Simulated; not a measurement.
# Preparing CdS (P6_3mc) as a host crystal

Before any defect goes in: CdS (P6_3mc) at rest, and how it screens a charge.

Calculated with an electronic-structure code; plane-wave PAW DFT, r2SCAN; relaxation of the host's cell and atoms; PAW set soft_1, in the first sound run; inputs show where later runs differ.

**1. Set-up**

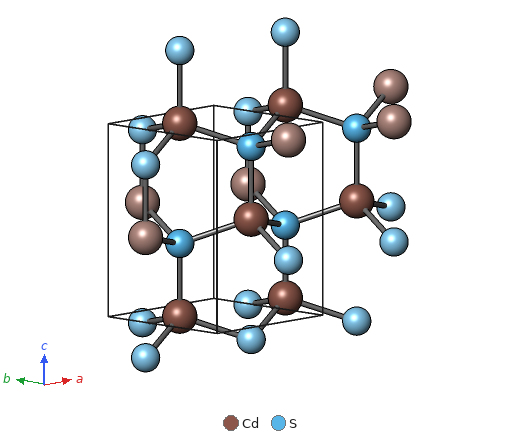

Start, viewed from a free direction; cadmium brown, sulfur blue. 2×1×1 cells are drawn. Some periodic images of atoms are drawn too.

**2. Host cell relaxation**

Lattice and positions are set free, within the symmetry that the program keeps.

Contents of cell/input.yaml:

```yaml
crystal:
  lattice:
    - [4.1688381, 0.0, 0.0]
    - [-2.084419, 3.6103197, 0.0]
    - [0.0, 0.0, 6.7796174]
  atoms:
    - { symbol: Cd, position: [0.66666667, 0.33333333, 0.50022437] }
    - { symbol: Cd, position: [0.33333333, 0.66666667, 0.00022437] }
    - { symbol: S, position: [0.66666667, 0.33333333, 0.87677563] }
    - { symbol: S, position: [0.33333333, 0.66666667, 0.37677563] }
basis:
  ecutwfc: 500
  xc_grid: 2
hamiltonian:
  xc: r2scan
  pseudopotentials: { kind: paw, paw: { folder: soft_1 } }
kpoints:
  mp_grid: { grid: [8, 8, 4] }
scf:
  occupations: { method: fixed }
  max_iter: 100
relax:
  f_tol: 0.005
  max_steps: 60
  cell: {}
output:
  forces: true
  stress: true
checkpoint:
  write: "../cell.run"
  compress: false
  write_wavefunctions: false
  write_every: 100000
```

Started as:

```
> dft run input.yaml --threads 32 --pin off --max-ram 56524MiB --backend cuda --events-out ev --progress --plain --runs-dir out --max-vram 78GiB
```

Numbers of over 12 decimals in the logs are rounded to 6 here.

The log of the run:

```text
[... repeated set-up lines and file paths are left out, and long positions are rounded to six places ...]
Engine: dft, aarch64-unknown-linux-gnu
Pseudopotentials: kind: paw
Pseudopotential: Cd, paw, valence charge 20, recommended cutoff 500 eV (meta_gga), soft_1/Cd.paw
Pseudopotential: S, paw, valence charge 6, recommended cutoff 500 eV (meta_gga), soft_1/S.paw
Functional definition: r2SCAN
  parameter k0 = 0.174
  parameter k1 = 0.065
  parameter a1 = 4.9479
  exchange = r2scan_x(k0 = k0, k1 = k1, a1 = a1)
  correlation = r2scan_c
[...]
Crystal: 4 atoms, lattice volume = 102.039 Å³
Basis set: ecut = 500 eV, 2611 PW (Γ), exchange–correlation on 64×64×100 points (8 copies of the dense FFT grid, shifted against one another)
Bands: 32, of which v1, the nominal top of the filled ones, is band 26 counted from 1 (25 counted from 0)
Symmetry: 12 space group operations
Space group: P63mc (ITA 186), of the structure as read, at distance tolerance 4.7e-5 Å
k-points: 30 of 256 (time reversal used)
Non-local potential: Cd, projectors of the file, l = 0: 3, l = 1: 2, l = 2: 2, l = 3: 1
Non-local potential: S, projectors of the file, l = 0: 2, l = 1: 2, l = 2: 1
PAW form: soft (Blöchl's): semilocal exchange-correlation on the pseudo side does not see the compensation charge
PAW frozen core: Cd, regenerated for the run's functional (the file was generated under x = pbe(κ = 0.804, μ = 0.219515), c = pbe(β = 0.066725))
PAW frozen core: S, regenerated for the run's functional (the file was generated under x = pbe(κ = 0.804, μ = 0.219515), c = pbe(β = 0.066725))
PAW one-centre angular grid: Cd, 590 points (default); XC on 160 Gauss nodes
PAW one-centre angular grid: S, 302 points (default); XC on 160 Gauss nodes
Initial density: superposition of atomic densities (chi_scale 0.1, normalization cell, long waves kept (reshape's long-wave potential 0.00 eV rms))
Initial wavefunctions: pseudopotential atomic-orbital guess
[...]
Functional: x = r2scan, c = r2scan; τ floored in thin density (d = 2e-4 eV/Å³)
iter 1 solved again at ethr=1.51e-3 eV; its pass at ethr=3.10e-3 eV (dr2=7.84e-1 eV) is discarded
SCF iter   1: F=—  HF=-18351.325167 eV  |F-HF|=—  |Δ(HF+E_count)|=         —  Δρ=3.12e-2  dr2=7.79e-1  dr2_τ=3.23e-2  ethr=1.51e-3  ⟨swp⟩=1.0  Hψ=4578  notcnv=0  defer=84
preconditioner: auto → Resta (q_TF=auto, 2.438 Å⁻¹)  ε∞=4.1  [insulator: Δε(μ)=1.699 eV  Ē_g=12.474 eV  n_scr=22 (ndim 8)  ℏωp=22.1 eV  f_vac=0.079  ε∞_Penn≈4.1]
SCF iter   2: F=—  HF=-18351.299834 eV  |F-HF|=—  |Δ(HF+E_count)|=   2.53e-2  Δρ=1.57e-2  dr2=1.98e-1  dr2_τ=1.80e-2  ethr=1.50e-3  ⟨swp⟩=3.0  Hψ=1740  notcnv=0  defer=120
SCF iter   3: F=—  HF=-18351.345479 eV  |F-HF|=—  |Δ(HF+E_count)|=   4.56e-2  Δρ=4.88e-3  dr2=2.16e-2  dr2_τ=4.51e-4  ethr=3.80e-4  ⟨swp⟩=2.1  Hψ=1290  notcnv=0  defer=60
automatic band count: iteration 3 solves 30 bands in place of 32: the levels show a gap, and the empty bands left out lie too high to hold charge; the band table lists the bands solved (type scf.n_extra_bands for more)
SCF iter   4: F=—  HF=-18351.348739 eV  |F-HF|=—  |Δ(HF+E_count)|=   3.26e-3  Δρ=8.87e-4  dr2=8.34e-4  dr2_τ=5.00e-5  ethr=4.15e-5  ⟨swp⟩=2.8  Hψ=1609  notcnv=0  defer=60
[...]
SCF iter   8: F=-18351.350413 eV  HF=-18351.350413 eV  |F-HF|=4.65e-9  |Δ(HF+E_count)|=   6.73e-8  Δρ=3.43e-6  dr2=1.08e-8  dr2_τ=4.32e-10  ethr=1.92e-10  ⟨swp⟩=5.0  Hψ=3451  notcnv=0
SCF 1 converged in 8 iterations: F = -18351.350413 eV  dr2 = 1.08e-8
  greatest PAW one-centre occupation: 1.002 electrons in one spin orbital (limit 2), on the Cd atom at site 1 (counted from 0), in its partial waves of l = 0
relax step   1: F+E_penalty+E_count = -18351.35041303 eV  Δ(F+E_penalty+E_count) = +0.000e0 eV  max|allowed force component| = 6.351e-3 eV/Å  Δτ_max = 0.0000 Å  P = -0.224 GPa  Ω = 102.039 Å³  (8 SCF iters, dr2 threshold 1.00e-7 eV, accepted)
[... the SCF cycles and remarks between the steps are left out from here to the last step ...]
relax step   2: F+E_penalty+E_count = -18351.35085433 eV  Δ(F+E_penalty+E_count) = -4.413e-4 eV  max|allowed force component| = 3.065e-3 eV/Å  Δτ_max = 0.0008 Å  P = +0.026 GPa  Ω = 101.615 Å³  energy of the carried Pulay correction = +1.647e-4 eV  (6 SCF iters, dr2 threshold 1.26e-7 eV, accepted)
[...]
iter 1 solved again at ethr=3.47e-7 eV; its pass at ethr=3.10e-3 eV (dr2=1.80e-4 eV) is discarded
SCF iter   1: F=—  HF=-18351.349340 eV  |F-HF|=—  |Δ(HF+E_count)|=         —  Δρ=1.14e-5  dr2=4.45e-8  dr2_τ=1.12e-7  ethr=3.47e-7  ⟨swp⟩=4.0  Hψ=6183  notcnv=0  defer=120
eigensolver tolerance schedule: the retry pair's looser diagonalisation over-reported the residual by 4048.34 of it (diagonalisation noise at 0.83 of the residual, at the tolerance the schedule requests for it); [...]
[...]
SCF iter   2: F=—  HF=-18351.350688 eV  |F-HF|=—  |Δ(HF+E_count)|=   1.35e-3  Δρ=5.96e-6  dr2=1.28e-8  dr2_τ=1.59e-9  ethr=8.56e-11  ⟨swp⟩=3.7  Hψ=2165  notcnv=0  defer=117
SCF iter   3: F=—  HF=-18351.350688 eV  |F-HF|=—  |Δ(HF+E_count)|=   3.79e-9  Δρ=1.18e-6  dr2=1.25e-9  dr2_τ=1.43e-10  ethr=2.47e-11  ⟨swp⟩=2.2  Hψ=1394  notcnv=0  defer=117
SCF iter   4: F=—  HF=-18351.350688 eV  |F-HF|=—  |Δ(HF+E_count)|=  1.20e-10  Δρ=4.82e-7  dr2=1.82e-10  dr2_τ=9.46e-12  ethr=2.41e-12  ⟨swp⟩=2.0  Hψ=1618  notcnv=0  defer=117
SCF iter   5: F=-18351.350688 eV  HF=-18351.350688 eV  |F-HF|=2.18e-11  |Δ(HF+E_count)|=  8.37e-11  Δρ=1.52e-7  dr2=3.43e-11  dr2_τ=1.75e-12  ethr=1.00e-12  ⟨swp⟩=12.4  Hψ=5565  notcnv=0
SCF 3 converged in 5 iterations: F = -18351.350688 eV  dr2 = 3.43e-11
relax step   3: F+E_penalty+E_count = -18351.35068849 eV  Δ(F+E_penalty+E_count) = +1.658e-4 eV  max|allowed force component| = 3.065e-3 eV/Å  Δτ_max = 0.0000 Å  P = +0.026 GPa  Ω = 101.615 Å³  stress off target by 3.21e-2 GPa  SCF on the basis re-selected at this cell (its energy is not comparable with the rows above)  (5 SCF iters)
basis re-selected at this cell: Δ(F+E_penalty+E_count) = +1.658e-4 eV, ΔP = -0.000 GPa vs the last step (what re-selecting the basis moved, of the pressure what is left beyond the Pulay correction that the steps carried, after the strain that the cell walked [...]
SCF converged after 5 iterations
Free energy (F): -18351.350688 eV
Harris-Foulkes:  -18351.350688 eV  (|F-HF|=2.18e-11)
Internal energy: -18351.350688 eV  (E = F + TS)
E sigma→0 (E₀):  -18351.350688 eV
Fermi energy:    6.310357 eV
--- Per-component energies (eV) ---
  E_band       = -1081.476565
  E_kinetic    = 1091.378457
  E_local      = -8163.552577  (includes V_loc(G=0)·N_el)
  E_nonlocal   = 311.749086
  E_hartree    = 3715.456100
  E_xc         = -464.763333
  E_vxc        = -610.838840  (∫ρ·V_xc dr)
  E_paw        = -9477.937173  (= ΣΔE_a)
  E_vpaw       = -1179.251790  (= ΣTr[D̂ρ^β])
  E_aug_tail   = 0.000017  (compensation charges beyond the density's cutoff)
  E_vtau       = 38.127088  (kinetic-family band-sum trace: ∫τ·v_τ [+ j·A + Jᵃ·Aᵃ] dr)
  E_ewald      = -5362.332203
  E_core_change = -1.349063  (= ΣΔE_core)
  E_smearing   = -0.000000  (= −TS)
  E_closure    = -0.000000  (closes the sum)
  Σ components = -18351.350688   (vs F -18351.350688, Δ=0.00e0)
--- Forces (eV/Å), atoms counted from 1 ---
  atom   1  Cd    -0.00000000    -0.00000000    -0.00382409
  atom   2  Cd     0.00000000     0.00000000    -0.00382409
  atom   3  S     -0.00000000    -0.00000000     0.00230629
  atom   4  S      0.00000000     0.00000000     0.00230629
  max |Σ_I F_I| component: 3.04e-3 eV/Å
--- Stress (GPa, compression-positive) ---
        0.022389       0.000000       0.000000
        0.000000       0.022389      -0.000000
        0.000000       0.000000       0.032051
  P = ⅓ Tr σ = 0.0256 GPa (0.256 kbar)
--- Band table (eV; the first three rows and the last of 30) ---
  k-point 0: bands = ["-97.7061", "-97.7060", "-57.8605", "-57.8601", [... 24 left out ...] "13.2856", "13.2856", "13.6085", "14.3841"]
  k-point 1: bands = ["-97.7061", "-97.7061", "-57.8604", "-57.8601", [... 24 left out ...] "13.0927", "13.3464", "13.3465", "13.7805"]
  [... further k-points left out ...]
--- Relaxed structure (2 steps of the walk, 2 accepted, 1 SCFs on fresh bases) ---
  F+E_penalty+E_count = -18351.35068849 eV   max|allowed force component| = 3.065e-3 eV/Å   (the final SCF, on the basis selected at the relaxed cell)
  cell:  # Å, volume = 101.6152 Å³
    - [4.163893, -2.8833268732691788e-8, 0]
    - [-2.081946, 3.606037, 0]
    - [0, 0.0, 6.767508]
  atoms:
    - { symbol: Cd, position: [0.666667, 0.333333, 0.500105] }
    - { symbol: Cd, position: [0.333333, 0.666667, 0.000105] }
    - { symbol: S, position: [0.666667, 0.333333, 0.876895] }
    - { symbol: S, position: [0.333333, 0.666667, 0.376895] }
```

Elapsed: 1.6 s, on 1 × NVIDIA GB200 with 32 threads of Arm Neoverse V2, shared host; peak memory 1.1 GiB.

Relaxation path:

| step | energy less that of the first step (eV) | largest force component (eV/Å) | pressure (GPa) | volume (Å³) |
| --- | --- | --- | --- | --- |
| 1 | 0.0000 | 0.0064 | -0.22 | 102.04 |
| 2 | -0.0004 | 0.0031 | 0.03 | 101.62 |
| 3* | -0.0003 | 0.0031 | 0.03 | 101.62 |

Relaxation steps marked * repeat the geometry before them on a plane-wave basis chosen anew for their cell, so energy and pressure can jump there.

Forces are held to the 12 operations that the run works with; a distortion that breaks them can't arise in this run.

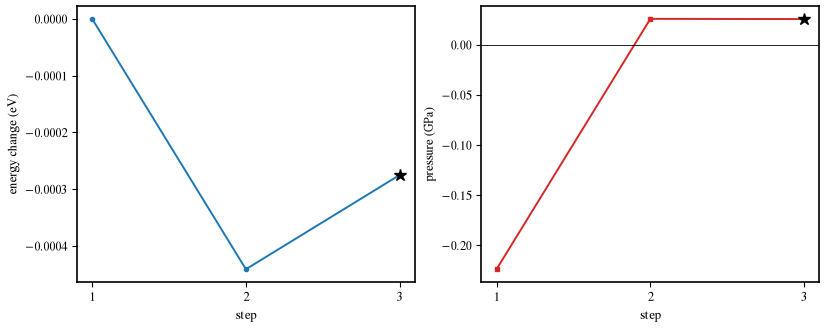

Energy and pressure along the relaxation. Stars mark steps on a basis chosen anew.

| conventional cell, symmetrised | before | after | change |
| --- | --- | --- | --- |
| a (Å) | 4.169 | 4.164 | -0.1 % |
| b (Å) | 4.169 | 4.164 | -0.1 % |
| c (Å) | 6.780 | 6.768 | -0.2 % |
| volume (Å³/atom) | 25.51 | 25.40 | -0.4 % |

This step gave:

```yaml
pressure: 0.02561 GPa
```

**3. Dielectric tensors of the host**

The response to a uniform electric field gives the electronic dielectric tensor.

This step: plane-wave PAW DFPT, PBEsol; dielectric tensors, Born charges and zone-centre modes of the host; PAW set soft_1.

Contents of eps/input.yaml:

```yaml
crystal:
  lattice:
    - [4.163892714, -2.88e-08, 0.0]
    - [-2.081946332, 3.6060368833, 0.0]
    - [0.0, 0.0, 6.7675079654]
  atoms:
    - { symbol: Cd, position: [0.6666666667, 0.3333333333, 0.5001052249] }
    - { symbol: Cd, position: [0.3333333333, 0.6666666667, 0.0001052249] }
    - { symbol: S, position: [0.6666666667, 0.3333333333, 0.8768947751] }
    - { symbol: S, position: [0.3333333333, 0.6666666667, 0.3768947751] }
basis:
  ecutwfc: 420
hamiltonian:
  xc: pbesol
  pseudopotentials: { kind: paw, paw: { folder: soft_1 }, xc_functional: pbe }
kpoints:
  mp_grid: { grid: [7, 7, 4] }
scf:
  occupations: { method: fixed }
  max_iter: 100
phonons:
  method: dfpt
  dielectric: true
  rigid_motions: translations
```

The log of the run:

```text
[...]
Crystal: 4 atoms, lattice volume = 101.615 Å³
Basis set: ecut = 420 eV, 1985 PW (Γ), exchange–correlation on 60×60×96 points (8 copies of the dense FFT grid, shifted against one another)
Bands: 32, of which v1, the nominal top of the filled ones, is band 26 counted from 1 (25 counted from 0)
Symmetry: 12 space group operations
k-points: 60 of 196 (irreducible under 2 space group operations, time reversal used)
[...]
SCF iter   1: F=—  HF=-18140.677790 eV  |F-HF|=—  |Δ(HF+E_count)|=         —  Δρ=2.53e-2  dr2=4.98e-1  ethr=3.10e-3  ⟨swp⟩=4.9  Hψ=6750  notcnv=0  defer=238
[...]
SCF iter   2: F=—  HF=-18140.579139 eV  |F-HF|=—  |Δ(HF+E_count)|=   9.87e-2  Δρ=1.28e-2  dr2=1.29e-1  ethr=9.57e-4  ⟨swp⟩=2.7  Hψ=3279  notcnv=0  defer=240
[...]
SCF iter  10: F=-18140.570082 eV  HF=-18140.570082 eV  |F-HF|=3.64e-11  |Δ(HF+E_count)|=  7.86e-10  Δρ=1.25e-7  dr2=1.67e-11  ethr=1.00e-12  ⟨swp⟩=15.2  Hψ=13727  notcnv=0
SCF 1 converged in 10 iterations: F = -18140.570082 eV  dr2 = 1.67e-11
[...]
the response reads at least the filled bands of the reference SCF and the lowest empty band at each k-point, and that SCF's band table does not vouch for those bands. The notice of the band table in this run's record says why
[...]
NSCF: frozen V_eff on 1 k-points
[...]
NSCF: frozen V_eff on 24 k-points, pencils in batches of 32, up to order 128
[...]
DFPT response loops at q = (0, 0, 0) (fractional): preconditioner auto → Resta (q_TF=auto, 2.440 Å⁻¹)  ε∞=7.6 (no band partly filled); β = 1.00, the filter's whole step (`scf.mixing.beta` (0.50) is not read by the response loops at its default; [...]
[...]
DFPT response loops at Γ: preconditioner auto → Resta (q_TF=auto, 2.440 Å⁻¹)  ε∞=7.6 (no band partly filled); β = 1.00, the filter's whole step (`scf.mixing.beta` (0.50) is not read by the response loops at its default; [...]
── the response to a field inside a basis, on 10×10×6 k-points: an SCF that follows is theirs, and a resumed run solves both again ──
[...]
Bands: 27, of which v1, the nominal top of the filled ones, is band 26 counted from 1 (25 counted from 0)
k-points: 90
[...]
Eigensolver: Dense (90 Hₖ)
SCF iter   1: F=—  HF=-18140.552344 eV  |F-HF|=—  |Δ(HF+E_count)|=         —  Δρ=1.57e-4  dr2=5.69e-6  ethr=1.00e-1
[...]
SCF iter   4: F=-18140.552349 eV  HF=-18140.552349 eV  |F-HF|=3.61e-8  |Δ(HF+E_count)|=   4.79e-8  Δρ=4.27e-6  dr2=3.57e-8  ethr=3.36e-10
SCF 1 converged in 4 iterations: F = -18140.552349 eV  dr2 = 3.57e-8
[...]
WARN: field response: ε∞ stands inside a basis, on 10×10×6 points; [...]
SCF converged after 10 iterations
Free energy (F): -18140.570082 eV
[...]
Internal energy: -18140.570082 eV  (E = F + TS)
E sigma→0 (E₀):  -18140.570082 eV
Fermi energy:    6.468996 eV
[...]
--- Band table (eV; the first three rows and the last of 60) ---
[...]
[... further k-points left out ...]
--- Phonons (Γ-DFPT): 4 representative perturbations + reference (Σ response iterations 22) ---
  k mesh reduced under 2 symmetry operations, with k and −k counted as one. Each operation leaves every solved perturbation unchanged. A smaller set is not considered because the run solves the response to a homogeneous field
  ASR residual: 3.106e-5 → 0.000e0 eV/Å²; symmetrization residual: 1.298e-6 eV/Å²
  ASR residual per site (eV/Å²): 6.27e-6 6.27e-6 3.11e-5 3.11e-5
  Γ frequencies (cm⁻¹): 0.00 0.00 0.00 44.57 44.57 129.67 216.93 224.47 224.47 236.52 236.52 283.76
  ε∞ (high-frequency dielectric tensor):
        6.285733    -0.000000     0.000000
        0.000000     6.285733    -0.000000
        0.000000    -0.000000     6.378705
  ε⁰ (static dielectric tensor: ions relaxed, cell fixed):
        9.816362    -0.000000     0.000000
        0.000000     9.816362    -0.000000
        0.000000    -0.000000    10.488063
  ε⁰ − ε∞ (ionic part):
        3.530628    -0.000000     0.000000
       -0.000000     3.530628    -0.000000
        0.000000    -0.000000     4.109357
  softest optical mode at Γ: 44.57 cm⁻¹; the repairs (sum rule, projections) moved no ω² at Γ by more than (0.63 cm⁻¹)²
  Born effective charges Z* (e; rows j = field, columns β = displacement):
    site 0:
         2.14057   -0.00000    0.00000
        -0.00000    2.14057   -0.00000
         0.00000   -0.00000    2.23177
    site 1:
         2.14057   -0.00000    0.00000
        -0.00000    2.14057   -0.00000
         0.00000   -0.00000    2.23177
    site 2:
        -2.14057    0.00000   -0.00000
         0.00000   -2.14057    0.00000
        -0.00000    0.00000   -2.23177
    site 3:
        -2.14057    0.00000   -0.00000
         0.00000   -2.14057    0.00000
        -0.00000    0.00000   -2.23177
  Z* charge neutrality: 7.053e-3 e pre-enforcement
  solved inside a basis spanned on kpoints, on 10×10×6 k-points transformed towards the longest dipole: ε∞ is read to err by 2.5e-2, Z* by 2.4e-2 e (field_mesh: kpoints solves on kpoints); Z* is corrected for what the basis lacks
  optical modes at Γ without the LO–TO term, one row a degenerate level:
      ω (cm⁻¹)  modes    IR ((D/Å)²/amu)
         44.57      2             0.0000
        129.67      1             0.0000
        216.93      1             9.2129
        224.47      2            16.9507
        236.52      2             0.0000
        283.76      1             0.0000
  optical modes at Γ + LO–TO along q̂ = [1.0000, 0.0000, 0.0000]:
      ω (cm⁻¹)  modes    IR ((D/Å)²/amu)
         44.57      2             0.0000
        129.67      1             0.0000
        216.93      1             9.2129
        224.47      1             8.4753
        236.52      2             0.0000
        280.51      1             8.4753
        283.76      1             0.0000
  optical modes at Γ + LO–TO along q̂ = [0.0000, 1.0000, 0.0000]:
      ω (cm⁻¹)  modes    IR ((D/Å)²/amu)
         44.57      2             0.0000
        129.67      1             0.0000
        216.93      1             9.2129
        224.47      1             8.4753
        236.52      2             0.0000
        280.51      1             8.4753
        283.76      1             0.0000
  optical modes at Γ + LO–TO along q̂ = [0.0000, 0.0000, 1.0000]:
      ω (cm⁻¹)  modes    IR ((D/Å)²/amu)
         44.57      2             0.0000
        129.67      1             0.0000
        224.47      2            16.9507
        236.52      2             0.0000
        278.16      1             9.2129
        283.76      1             0.0000
```

Wall time 9.3 s (1 × NVIDIA GB200 with 32 threads); peak memory 2.4 GiB; 80 s of CPU time.

The column dr2 measures how far the density is from self-consistency, as an energy; F and HF (Harris–Foulkes) agree once it is small.

Electronic dielectric tensor:

```
6.29 0.00 0.00
0.00 6.29 0.00
0.00 0.00 6.38
```

Static dielectric tensor:

```
 9.82  0.00  0.00
 0.00  9.82  0.00
 0.00  0.00 10.49
```

The principal values of the electronic dielectric tensor are 6.29, 6.29 and 6.38. The principal values of the static dielectric tensor are 9.82, 9.82 and 10.49.

**4. Primitive cell on a dense mesh**

A dense mesh gives the host's converged energy, against which the supercell's sampling is tested.

This step: plane-wave PAW DFT, r2SCAN; single point of the host's primitive cell on a dense mesh; PAW set soft_1.

Contents of dense/input.yaml:

```yaml
crystal:
  lattice:
    - [4.163892714, -2.88e-08, 0.0]
    - [-2.081946332, 3.6060368833, 0.0]
    - [0.0, 0.0, 6.7675079654]
  atoms:
    - { symbol: Cd, position: [0.6666666667, 0.3333333333, 0.5001052249] }
    - { symbol: Cd, position: [0.3333333333, 0.6666666667, 0.0001052249] }
    - { symbol: S, position: [0.6666666667, 0.3333333333, 0.8768947751] }
    - { symbol: S, position: [0.3333333333, 0.6666666667, 0.3768947751] }
basis:
  ecutwfc: 500
  xc_grid: 2
hamiltonian:
  xc: r2scan
  pseudopotentials: { kind: paw, paw: { folder: soft_1 } }
kpoints:
  mp_grid: { grid: [8, 8, 4] }
scf:
  occupations: { method: fermi_dirac, width: 0.01 }
  max_iter: 80
```

The log of the run:

```text
[...]
device memory: the entry about to start is reckoned to put 2.3 GiB on a device that reports 180.7 GiB free (of which the cap on the GPU budget leaves the run 78.0 GiB)
GPU FFT provider: cuFFT
GPU libraries: cuBLAS 13.8.1, cuFFT 12.4.0, cuSOLVER 12.3.2
GPU matrix products: emulated (plane waves: as basis.precision tells), large ones in fixed point in workspaces of 1.00 GiB
Crystal: 4 atoms, lattice volume = 101.615 Å³
Basis set: ecut = 500 eV, 2575 PW (Γ), exchange–correlation on 64×64×100 points (8 copies of the dense FFT grid, shifted against one another)
Bands: 30, of which v1, the nominal top of the filled ones, is band 26 counted from 1 (25 counted from 0)
Symmetry: 12 space group operations
[...]
k-points: 30 of 256 (time reversal used)
[...]
GPU buffer pool allocated for 51200 grid points (all kernels)
GPU transforms: local potential: pruned to the plane-wave sphere, on 30×32×50; band sums: pruned to the plane-wave sphere, on 32×32×50
[...]
SCF iter   8: F=-18351.350688 eV  HF=-18351.350688 eV  |F-HF|=1.94e-9  |Δ(HF+E_count)|=   9.48e-8  Δρ=3.19e-6  dr2=9.50e-9  dr2_τ=3.13e-10  ethr=1.95e-10  ⟨swp⟩=3.0  Hψ=2150  notcnv=0
SCF 1 converged in 8 iterations: F = -18351.350688 eV  dr2 = 9.50e-9
[...]
SCF converged after 8 iterations
Free energy (F): -18351.350688 eV
[...]
Internal energy: -18351.350688 eV  (E = F + TS)
E sigma→0 (E₀):  -18351.350688 eV
Fermi energy:    7.127708 eV
[...]
```

Wall time 1.2 s (1 × NVIDIA GB200 with 32 threads); peak memory 1 GiB; 2.5 s of CPU time.

(Part 1 of 3 ends here.)

[Logs are printed without paths, hosts, clocks, repeated set-up lines and the standing remarks that a program may print on its own settings, such as how far it seeks lower states.]

[Hosts, paths, dates, database ids (printed as entryN), source tags and the programs' standing remarks are cut or masked in the printed files.]

[Runs of the host that timed out are not shown.]

[For some hosts the program warned that the k-mesh of the response run may be too coarse for force constants and the static dielectric constant; such warnings are not always shown.]
